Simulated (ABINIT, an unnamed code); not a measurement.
LiCNO (R3m), treated twice.

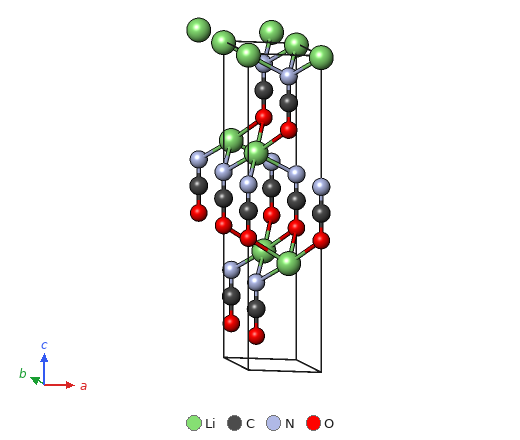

The structure (lithium green, carbon dark grey, nitrogen light blue, oxygen red). Bonds to atoms that aren't drawn are left out. 1×2×1 conventional cells are drawn. Some periodic images of atoms are drawn too.

```xyz
4
Lattice="1.6440 0.9492 4.7621 -1.6440 0.9492 4.7621 0.0000 -1.8983 4.7621" Properties=species:S:1:pos:R:3 pbc="T T T"
Li    0.0000    0.0000    0.0751
C     0.0000    0.0000    7.1068
N     0.0000    0.0000    5.9139
O     0.0000    0.0000    8.3336
```

The cell and positions are those that the Materials Project relaxed with its own functionals (PBE, PBE+U or r2SCAN), kept fixed.

The first (ABINIT, G0W0 on PBEsol, norm-conserving files, 4×4×4 mesh, 63 bands, screening to 141.5 eV, Godby-Needs plasmon pole) moved the gap on the mesh from 4.66 eV to 7.32 eV.

**Question.** What gap does the second give (ABINIT, G0W0 on PBEsol, norm-conserving files, 4×4×4 mesh, 63 bands, screening to 141.5 eV, Engel-Farid plasmon pole)?

7.40 eV, that is +0.08 eV from the first. These two treatments agree here; that need not hold for other pole counts or grids.

In the G0W0 run levels were corrected at 2 k points alone, so a gap called «on the mesh» is the least over those, and an edge elsewhere would be missed.

Wall times in the study that this comes from, which may hold more runs than are used here (ABINIT, PBEsol, LiCNO, 4 atoms, cutoff 37 Ha), all on 4 MPI ranks of Intel Xeon Platinum 8375C at 2.90GHz (Ice Lake), shared host:

| run | k-mesh | bands | screening cutoff | frequencies | runs | wall time |
| --- | --- | --- | --- | --- | --- | --- |
| SCF | 8×8×8 | – | – | – | 1 | 91 s |
| states at fixed density | 4×4×4 | 150 | – | – | 1 | 1.7 min |
| screening | 4×4×4 | 63 | 5.2 Ha | plasmon pole | 1 | 88 s |
| G0W0 self-energy | 4×4×4 | 63 | 5.2 Ha | plasmon pole | 2 | 8.5 to 9.6 s each |

Each time is that of one step. Some steps read the files of earlier runs, which need not all be listed here.

[Paths, hosts, dates, memory and timing lines, banners, echoed tables and standing remarks are left out of the program output.]

[Logs are printed without paths, hosts, clocks, repeated set-up lines and the standing remarks that a program may print on its own settings, such as how far it seeks lower states.]

[Runs of the session that timed out or met a known fault of the program may be left out.]

[Hosts, paths, dates, database ids (printed as entryN), source tags and the programs' standing remarks are cut or masked in the printed files.]

[G0W0 gaps are taken among the corrected bands and points alone; a level outside them can change the order at an edge.]

[Where the unnamed code stands beside ABINIT at settings called matched, ABINIT's density can come from a denser mesh and the files from another edition; pairs whose starting gaps differed by over 0.03 eV were left out, so agreement reads better than it is.]
